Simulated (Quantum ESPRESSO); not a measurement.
# BN (F-43m): what a setting does to the phonons, part 2 of 4

Which settings are enough for the phonons of BN (F-43m)?

Quantum ESPRESSO 7.5; DFT LDA, scalar-relativistic, plane waves, PseudoDojo norm-conserving pseudopotentials.

So far. Step 2 (A first look): A gap of 4.4 eV opens on this mesh, so the crystal is taken as an insulator; the start stands at -14 GPa. Step 4 (Ground state): The cell stands at 0.028 GPa, close enough for phonons.

### Step 5. Zone-centre response

At q = 0 one unit cell holds all displacements; symmetry groups them into irreducible representations that are solved one by one. The response to a field gives ε∞ and the Born charges, which polar modes need.

The input, ph.in:

```
phonons
&INPUTPH
  prefix = 'x'
  outdir = './tmp'
  fildyn = 'g.dyn'
  tr2_ph = 1.0d-18
  epsil  = .true.
/
0.000000000000 0.000000000000 0.000000000000
```

Started as:

```bash
$ OMP_NUM_THREADS=1 mpirun -n 4 ph.x -nk 4 -in ph.in > ph.out
```

The log of the run:

```text
[banners, grids, parts of the stress and lines that vanish by symmetry left out]
[banner, memory and clock lines left out]
Program PHONON v.7.5

     ./tmp/x.save/

     IMPORTANT: XC functional enforced from input :
     Exchange-correlation= PW
                           (   1   4   0   0   0   0   0)
     Any further DFT definition will be discarded
     Please, verify this is what you really want

     G-vector sticks info

     Reading collected, re-writing distributed wavefunctions in ./tmp/

     Number and degeneracy of irreps per q-point
       N         xq(1)         xq(2)         xq(3)   N irreps
       1   0.000000000   0.000000000   0.000000000       2
        3   3

     Calculation of q =    0.0000000   0.0000000   0.0000000

     phonons

     bravais-lattice index     =            0
     lattice parameter (alat)  =       4.7856  a.u.
     unit-cell volume          =      77.4964 (a.u.)^3
     number of atoms/cell      =            2
     number of atomic types    =            2
     kinetic-energy cut-off    =      92.0000  Ry
     charge density cut-off    =     368.0000  Ry
     convergence threshold     =      1.0E-18
     beta                      =       0.7000
     number of iterations used =            4
     Exchange-correlation= PW
                           (   1   4   0   0   0   0   0)

     celldm(1)=    4.78555  celldm(2)=    0.00000  celldm(3)=    0.00000
     celldm(4)=    0.00000  celldm(5)=    0.00000  celldm(6)=    0.00000

     crystal axes: (cart. coord. in units of alat)
               a(1) = ( -0.7071  0.0000  0.7071 )
               a(2) = (  0.0000  0.7071  0.7071 )
               a(3) = ( -0.7071  0.7071  0.0000 )

     reciprocal axes: (cart. coord. in units 2 pi/alat)
               b(1) = ( -0.7071 -0.7071  0.7071 )
               b(2) = (  0.7071  0.7071  0.7071 )
               b(3) = ( -0.7071  0.7071 -0.7071 )

     Atoms inside the unit cell:

     Cartesian axes

     site n.  atom      mass           positions (alat units)
        1  B      10.8100   tau(    1) = (    0.00000    0.00000    0.00000  )
        2  N      14.0070   tau(    2) = (   -1.06066    1.06066    1.06066  )

     Computing dynamical matrix for
                    q = (   0.0000000   0.0000000   0.0000000 )

     25 Sym.Ops. (with q -> -q+G )

     G cutoff =  213.4776  (   9257 G-vectors)     FFT grid: ( 30, 30, 30)
     number of k points=    72
                       cart. coord. in units 2pi/alat
        k(    1) = (   0.0000000   0.0000000   0.0000000), wk =   0.0011574
        k(    2) = (  -0.0589256   0.0589256  -0.0589256), wk =   0.0092593
        k(    3) = (  -0.1178511   0.1178511  -0.1178511), wk =   0.0092593
        [... further k-points left out ...]

     PseudoPot. # 1 for B  read from file:
     ./pseudo/B.upf
     Pseudo is Norm-conserving + core correction, Zval =  3.0
     Using radial grid of 1498 points,  4 beta functions with:
                l(1) =   0
                l(2) =   0
                l(3) =   1
                l(4) =   1

     PseudoPot. # 2 for N  read from file:
     ./pseudo/N.upf
     Pseudo is Norm-conserving + core correction, Zval =  5.0
     Using radial grid of 1058 points,  4 beta functions with:
                l(1) =   0
                l(2) =   0
                l(3) =   1
                l(4) =   1

     Mode symmetry, T_d (-43m)  point group:

     Electric field:
     Dielectric constant
     Born effective charges as d Force / d E

     Atomic displacements:
     There are    2 irreducible representations

     Representation     1      3 modes -  To be done

     Representation     2      3 modes -  To be done

     Alpha used in Ewald sum =   2.8000

     Electric Fields Calculation

      iter #   1   av.it.:   6.6
      thresh= 1.000E-02 alpha_mix =  0.700 |ddv_scf|^2 =  3.632E-08

      iter #   2   av.it.:  10.8
      thresh= 1.906E-05 alpha_mix =  0.700 |ddv_scf|^2 =  3.599E-10

      iter #   3   av.it.:  11.2
      thresh= 1.897E-06 alpha_mix =  0.700 |ddv_scf|^2 =  1.881E-11

      iter #   4   av.it.:  11.3
      thresh= 4.337E-07 alpha_mix =  0.700 |ddv_scf|^2 =  6.667E-14

      iter #   5   av.it.:  10.5
      thresh= 2.582E-08 alpha_mix =  0.700 |ddv_scf|^2 =  1.415E-16

      iter #   6   av.it.:  10.9
      thresh= 1.190E-09 alpha_mix =  0.700 |ddv_scf|^2 =  1.335E-18

      iter #   7   av.it.:  11.2
      thresh= 1.156E-10 alpha_mix =  0.700 |ddv_scf|^2 =  5.119E-21

     End of electric fields calculation

          Dielectric constant in cartesian axis

          (       4.506766137      -0.000000000       0.000000000 )
          (      -0.000000000       4.506766137       0.000000000 )
          (       0.000000000      -0.000000000       4.506766137 )

          Effective charges (d Force / dE) in cartesian axis without acoustic sum rule applied (asr)

           atom    1  B     Mean Z*:        1.87837
      Ex  (        1.87837       -0.00000       -0.00000 )
      Ey  (       -0.00000        1.87837        0.00000 )
      Ez  (       -0.00000        0.00000        1.87837 )
           atom    2  N     Mean Z*:       -1.87840
      Ex  (       -1.87840       -0.00000        0.00000 )
      Ey  (       -0.00000       -1.87840        0.00000 )
      Ez  (        0.00000        0.00000       -1.87840 )

          Effective charges Sum: Mean:       -0.00003
             -0.00003       -0.00000       -0.00000
             -0.00000       -0.00003        0.00000
              0.00000        0.00000       -0.00003

          Effective charges (d Force / dE) in cartesian axis with asr applied:
           atom    1  B     Mean Z*:        1.87838
      E*x (        1.87838        0.00000       -0.00000 )
      E*y (        0.00000        1.87838       -0.00000 )
      E*z (       -0.00000       -0.00000        1.87838 )
           atom    2  N     Mean Z*:       -1.87838
      E*x (       -1.87838       -0.00000        0.00000 )
      E*y (       -0.00000       -1.87838        0.00000 )
      E*z (        0.00000        0.00000       -1.87838 )

     Representation #   1 modes #   1   2   3

     Self-consistent Calculation

      iter #   1   av.it.:   7.7
      thresh= 1.000E-02 alpha_mix =  0.700 |ddv_scf|^2 =  8.614E-07

      iter #   2   av.it.:  11.2
      thresh= 9.281E-05 alpha_mix =  0.700 |ddv_scf|^2 =  2.588E-09

      iter #   3   av.it.:  11.3
      thresh= 5.087E-06 alpha_mix =  0.700 |ddv_scf|^2 =  1.810E-10

      iter #   4   av.it.:  11.3
      thresh= 1.345E-06 alpha_mix =  0.700 |ddv_scf|^2 =  9.637E-13

      iter #   5   av.it.:  11.0
      thresh= 9.817E-08 alpha_mix =  0.700 |ddv_scf|^2 =  1.060E-14

      iter #   6   av.it.:  11.0
      thresh= 1.030E-08 alpha_mix =  0.700 |ddv_scf|^2 =  1.754E-17

      iter #   7   av.it.:  10.9
      thresh= 4.188E-10 alpha_mix =  0.700 |ddv_scf|^2 =  9.311E-19

     End of self-consistent calculation

     Convergence has been achieved

     Representation #   2 modes #   4   5   6

     Self-consistent Calculation

      iter #   1   av.it.:   6.4
      thresh= 1.000E-02 alpha_mix =  0.700 |ddv_scf|^2 =  2.639E-08

      iter #   2   av.it.:  11.0
      thresh= 1.624E-05 alpha_mix =  0.700 |ddv_scf|^2 =  5.869E-10

      iter #   3   av.it.:  10.9
      thresh= 2.423E-06 alpha_mix =  0.700 |ddv_scf|^2 =  1.132E-11

      iter #   4   av.it.:  10.9
      thresh= 3.364E-07 alpha_mix =  0.700 |ddv_scf|^2 =  2.363E-13

      iter #   5   av.it.:  10.9
      thresh= 4.861E-08 alpha_mix =  0.700 |ddv_scf|^2 =  6.254E-16

      iter #   6   av.it.:  11.6
      thresh= 2.501E-09 alpha_mix =  0.700 |ddv_scf|^2 =  1.118E-18

      iter #   7   av.it.:  10.6
      thresh= 1.057E-10 alpha_mix =  0.700 |ddv_scf|^2 =  8.322E-20

     End of self-consistent calculation

     Convergence has been achieved

     Number of q in the star =    1
     List of q in the star:
          1   0.000000000   0.000000000   0.000000000

          Dielectric constant in cartesian axis

          (       4.506766137      -0.000000000       0.000000000 )
          (      -0.000000000       4.506766137       0.000000000 )
          (       0.000000000      -0.000000000       4.506766137 )

          Effective charges (d Force / dE) in cartesian axis without acoustic sum rule applied (asr)

           atom    1  B     Mean Z*:        1.87837
      Ex  (        1.87837       -0.00000       -0.00000 )
      Ey  (       -0.00000        1.87837        0.00000 )
      Ez  (       -0.00000        0.00000        1.87837 )
           atom    2  N     Mean Z*:       -1.87840
      Ex  (       -1.87840       -0.00000        0.00000 )
      Ey  (       -0.00000       -1.87840        0.00000 )
      Ez  (        0.00000        0.00000       -1.87840 )

          Effective charges Sum: Mean:       -0.00003
             -0.00003       -0.00000       -0.00000
             -0.00000       -0.00003        0.00000
              0.00000        0.00000       -0.00003

          Effective charges (d Force / dE) in cartesian axis with asr applied:
           atom    1  B     Mean Z*:        1.87838
      E*x (        1.87838        0.00000       -0.00000 )
      E*y (        0.00000        1.87838       -0.00000 )
      E*z (       -0.00000       -0.00000        1.87838 )
           atom    2  N     Mean Z*:       -1.87838
      E*x (       -1.87838       -0.00000        0.00000 )
      E*y (       -0.00000       -1.87838        0.00000 )
      E*z (        0.00000        0.00000       -1.87838 )

     Diagonalizing the dynamical matrix

     q = (    0.000000000   0.000000000   0.000000000 )

 **************************************************************************
     freq (    1) =      -0.069488 [THz] =      -2.317885 [cm-1]
     freq (    2) =      -0.069488 [THz] =      -2.317885 [cm-1]
     freq (    3) =      -0.069488 [THz] =      -2.317885 [cm-1]
     freq (    4) =      32.036583 [THz] =    1068.625397 [cm-1]
     freq (    5) =      32.036583 [THz] =    1068.625397 [cm-1]
     freq (    6) =      32.036583 [THz] =    1068.625397 [cm-1]
 **************************************************************************

     Mode symmetry, T_d (-43m)  point group:

     freq (   1-   3) =         -2.3  [cm-1]   --> T_2  G_15 P_4   I+R
     freq (   4-   6) =       1068.6  [cm-1]   --> T_2  G_15 P_4   I+R
```

The job ended after 33 s (4 MPI ranks of Arm Neoverse V1, shared host; 2.2 min of CPU time).

Numbers from this step:

- miss of the charge sum rule: 3.00e-5 e
- largest acoustic frequency at the zone centre before the sum rule: -2.32 cm⁻¹
- highest optical zone-centre mode (no LO-TO term): 1069 cm⁻¹
- lowest optical zone-centre mode: 1069 cm⁻¹
- mean high-frequency dielectric constant: 4.507
- largest Born charge in size (third of the trace): 1.878 e

Born charge (rows field, columns displacement), before the sum rule (e), principal values of the symmetric part by kind of site:

```
atom  atoms with these values    low  middle   high   mean
  B1                        1   1.88    1.88   1.88   1.88
  N2                        1  -1.88   -1.88  -1.88  -1.88
```

In full for N2:

```
-1.88  0.00  0.00
 0.00 -1.88  0.00
 0.00  0.00 -1.88
```

High-frequency dielectric tensor:

```
4.51 0.00 0.00
0.00 4.51 0.00
0.00 0.00 4.51
```

The acoustic modes at Γ come out as far as 2.3 cm⁻¹ from zero, where they should vanish, a small numerical error; the Born charges miss their sum rule by 3.0e-5 e, which is good.

### Step 6. Zone-centre analysis

A rigid shift of the crystal must cost nothing, but grids and finite bases break this; the acoustic sum rule is imposed before the matrix is diagonalised again. With Born charges the intensities follow, and the static dielectric tensor.

The input, dynmat.in:

```
&INPUT
  fildyn = 'g.dyn'
  asr    = 'simple'
  fileig = 'dynmat.eig'
  lperm  = .true.
/
```

Started as:

```bash
$ dynmat.x -in dynmat.in > dynmat.out
```

The log of the run:

```text
[banner, memory and clock lines left out]
Program DYNMAT v.7.5

     Reading Dynamical Matrix from file g.dyn
     ...Force constants read
     ...epsilon and Z* read
     A direction for q was not specified:TO-LO splitting will be absent

     Polarizability (A^3 units)
     multiply by 0.461059 for Clausius-Mossotti correction
         3.204657   -0.000000    0.000000
        -0.000000    3.204657   -0.000000
         0.000000    0.000000    3.204657

     IR activities are in (D/A)^2/amu units

# mode   [cm-1]    [THz]      IR
    1      0.00    0.0000    0.0000
    2      0.00    0.0000    0.0000
    3      0.00    0.0000    0.0000
    4   1068.63   32.0366   13.3418
    5   1068.63   32.0366   13.3418
    6   1068.63   32.0366   13.3418

Electronic dielectric permittivity tensor (relative, adimensional)
         4.506766   -0.000000    0.000000
        -0.000000    4.506766   -0.000000
         0.000000    0.000000    4.506766

 ... with zone-center polar mode contributions
         6.676627    0.000000    0.000000
         0.000000    6.676627    0.000000
         0.000000    0.000000    6.676627
```

The job ended after 0.47 s (1 thread).

Read from the output:

- mean static dielectric constant: 6.677

Unit eigenvectors of the mass-weighted matrix after the sum rule; no LO-TO term. Modes at Γ, with each element's share of the kinetic energy:

```
mode  frequency (cm⁻¹)  symmetry  B %  N %
   1               0.0  acoustic   44   56
   2               0.0  acoustic   44   56
   3               0.0  acoustic   44   56
   4            1068.6        T2   56   44
   5            1068.6        T2   56   44
   6            1068.6        T2   56   44
```

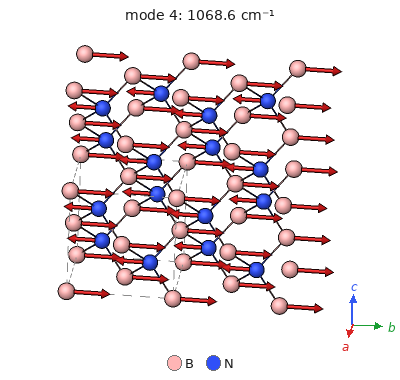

Displacement patterns of mode 4 at Γ; arrows are exaggerated. Bonds to atoms that aren't drawn are left out. 1×2×2 conventional cells are drawn. Some periodic images of atoms are drawn too.

Degenerate modes summed, no LO-TO term. Infrared lines, with heights relative to the strongest:

```
position (cm⁻¹)  lines merged  label  IR intensity, relative
           1069             3     T2                     100
```

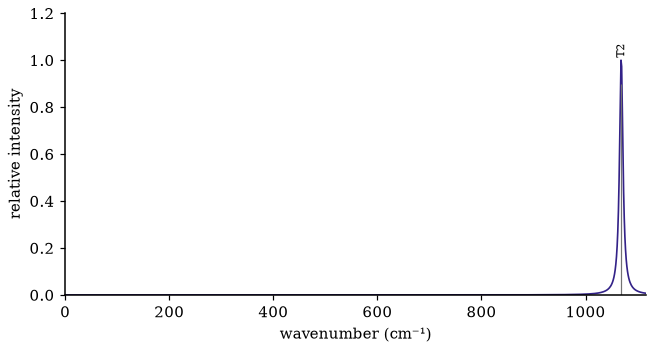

The infrared spectrum, broadened with Lorentzians of width 8 cm⁻¹; bars mark the lines.

Static dielectric tensor (ions relaxed, fixed cell):

```
6.68 0.00 0.00
0.00 6.68 0.00
0.00 0.00 6.68
```

The rule moves no optical mode by more than 0.1 cm⁻¹.

### Step 7. Modes along a direction of q (1 0 0)

A longitudinal polar mode sets up a macroscopic field that stiffens it; the term hangs on the direction from which q goes to zero.

The input, dynmat.in:

```
&INPUT
  fildyn = 'g.dyn'
  asr    = 'simple'
  fileig = 'dynmat.eig'
  q(1)   = 1.0
  q(2)   = 0.0
  q(3)   = 0.0
/
```

Started as:

```bash
$ dynmat.x -in dynmat.in > dynmat.out
```

The log of the run:

```text
[banner, memory and clock lines left out]
Program DYNMAT v.7.5

     Reading Dynamical Matrix from file g.dyn
     ...Force constants read
     ...epsilon and Z* read

     Polarizability (A^3 units)
     multiply by 0.461059 for Clausius-Mossotti correction
         3.204657   -0.000000    0.000000
        -0.000000    3.204657   -0.000000
         0.000000    0.000000    3.204657

     IR activities are in (D/A)^2/amu units

# mode   [cm-1]    [THz]      IR
    1      0.00    0.0000    0.0000
    2      0.00    0.0000    0.0000
    3      0.00    0.0000    0.0000
    4   1068.63   32.0366   13.3418
    5   1068.63   32.0366   13.3418
    6   1300.69   38.9936   13.3418
```

Run time: 0.45 s. Hardware: 1 thread.

Read from the output:

```
highest mode moved by the LO-TO term : 1301 cm⁻¹
```

Zone-centre frequencies as printed; negative means imaginary. Modes:

```
mode  frequency (cm⁻¹)
   1                 0
   2                 0
   3                 0
   4              1069
   5              1069
   6              1301
```

The field moves one mode, from 1069 to 1301 cm⁻¹; the others stay.

### Step 8. Self-consistent run for the response, k mesh 4×4×4

The response is a sum over the zone, so the k mesh is scanned at a fixed cell.

The input, scf.in:

```
&CONTROL
  calculation = 'scf'
  prefix      = 'x'
  outdir      = './tmp'
  pseudo_dir  = './pseudo'
  tprnfor     = .true.
  tstress     = .true.
/
&SYSTEM
  ibrav       = 0
  nat         = 2
  ntyp        = 2
  ecutwfc     = 92.0
  occupations = 'fixed'
  nbnd        = 6
/
&ELECTRONS
  conv_thr         = 1.0d-12
  mixing_beta      = 0.7
  electron_maxstep = 100
/
ATOMIC_SPECIES
 B      10.8100  B.upf
 N      14.0070  N.upf
CELL_PARAMETERS angstrom
    -1.790680992    0.000000000    1.790680992
     0.000000000    1.790680992    1.790680992
    -1.790680992    1.790680992    0.000000000
ATOMIC_POSITIONS crystal
 B      0.000000000   0.000000000   0.000000000
 N      0.750000000   0.750000000   0.750000000
K_POINTS automatic
 4 4 4 0 0 0
```

Started as:

```bash
$ OMP_NUM_THREADS=1 mpirun -n 4 pw.x -nk 4 -in scf.in > scf.out
```

The log of the run:

```text
[banners, grids, parts of the stress and lines that vanish by symmetry left out]
[banner, memory and clock lines left out]
Program PWSCF v.7.5

[...]
kinetic-energy cutoff     =      92.0000  Ry
     charge density cutoff     =     368.0000  Ry
     scf convergence threshold =      1.0E-12
[...]
Exchange-correlation= SLA  PW   NOGX NOGC
                           (   1   4   0   0   0   0   0)
[...]
24 Sym. Ops. (no inversion) found
[...]
number of k points=     8
[...]
End of self-consistent calculation
[...]
highest occupied, lowest unoccupied level (ev):    11.3953   15.8240
!    total energy              =     -26.84655141 Ry
[...]
convergence has been achieved in  12 iterations
[...]
atom    1 type  1   force =     0.00000000   -0.00000000    0.00000000
     atom    2 type  2   force =    -0.00000000    0.00000000   -0.00000000
     Total force =     0.000000     Total SCF correction =     0.000000
[...]
total   stress  (Ry/bohr**3)                   (kbar)     P=        6.83
[...]
XML data file, charge density, pseudopotentials, collected wavefunctions
```

It took 1.3 s on 4 MPI ranks.

### Step 9. Zone-centre response, k mesh 4×4×4

It starts from a fresh copy of the ground state of step 8.

ph.in, as its differences from that of step 5:

```diff
@@ -4,3 +4,3 @@
   outdir = './tmp'
-  fildyn = 'g.dyn'
+  fildyn = 's.dyn'
   tr2_ph = 1.0d-18
```

Started as:

```bash
$ OMP_NUM_THREADS=1 mpirun -n 4 ph.x -nk 4 -in ph.in > ph.out
```

The log of the run:

```text
[banners, grids, parts of the stress and lines that vanish by symmetry left out]
[banner, memory and clock lines left out]
Program PHONON v.7.5

[...]
Exchange-correlation= PW
                           (   1   4   0   0   0   0   0)
[...]
kinetic-energy cut-off    =      92.0000  Ry
     charge density cut-off    =     368.0000  Ry
     convergence threshold     =      1.0E-18
[...]
Exchange-correlation= PW
                           (   1   4   0   0   0   0   0)
[...]
q = (   0.0000000   0.0000000   0.0000000 )
     25 Sym.Ops. (with q -> -q+G )
     G cutoff =  213.4776  (   9257 G-vectors)     FFT grid: ( 30, 30, 30)
     number of k points=     8
[...]
Mode symmetry, T_d (-43m)  point group:
[...]
Dielectric constant
[...]
End of electric fields calculation
          Dielectric constant in cartesian axis
          (       5.125745438      -0.000000000      -0.000000000 )
[...]
Ey  (       -0.00000        1.80514       -0.00000 )
      Ez  (        0.00000       -0.00000        1.80514 )
           atom    2  N     Mean Z*:       -2.20354
      Ex  (       -2.20354       -0.00000        0.00000 )
      Ey  (       -0.00000       -2.20354        0.00000 )
      Ez  (        0.00000        0.00000       -2.20354 )
          Effective charges Sum: Mean:       -0.39841
[...]
Effective charges (d Force / dE) in cartesian axis with asr applied:
           atom    1  B     Mean Z*:        2.00434
[...]
atom    2  N     Mean Z*:       -2.00434
[...]
q = (    0.000000000   0.000000000   0.000000000 )
[...]
freq (    1) =      -0.068130 [THz] =      -2.272578 [cm-1]
     freq (    2) =      -0.068130 [THz] =      -2.272578 [cm-1]
     freq (    3) =      -0.068130 [THz] =      -2.272578 [cm-1]
     freq (    4) =      32.210102 [THz] =    1074.413363 [cm-1]
     freq (    5) =      32.210102 [THz] =    1074.413363 [cm-1]
     freq (    6) =      32.210102 [THz] =    1074.413363 [cm-1]
[...]
Mode symmetry, T_d (-43m)  point group:
     freq (   1-   3) =         -2.3  [cm-1]   --> T_2  G_15 P_4   I+R
     freq (   4-   6) =       1074.4  [cm-1]   --> T_2  G_15 P_4   I+R
```

The job ended after 5.2 s (4 MPI ranks).

(Part 2 of 4 ends here.)

[Host names and launcher messages were left out of these logs when they were recorded.]

[Logs are printed without paths, hosts, clocks, repeated set-up lines and the standing remarks that a program may print on its own settings, such as how far it seeks lower states.]

[Hosts, paths, dates, database ids (printed as entryN), source tags and the programs' standing remarks are cut or masked in the printed files.]
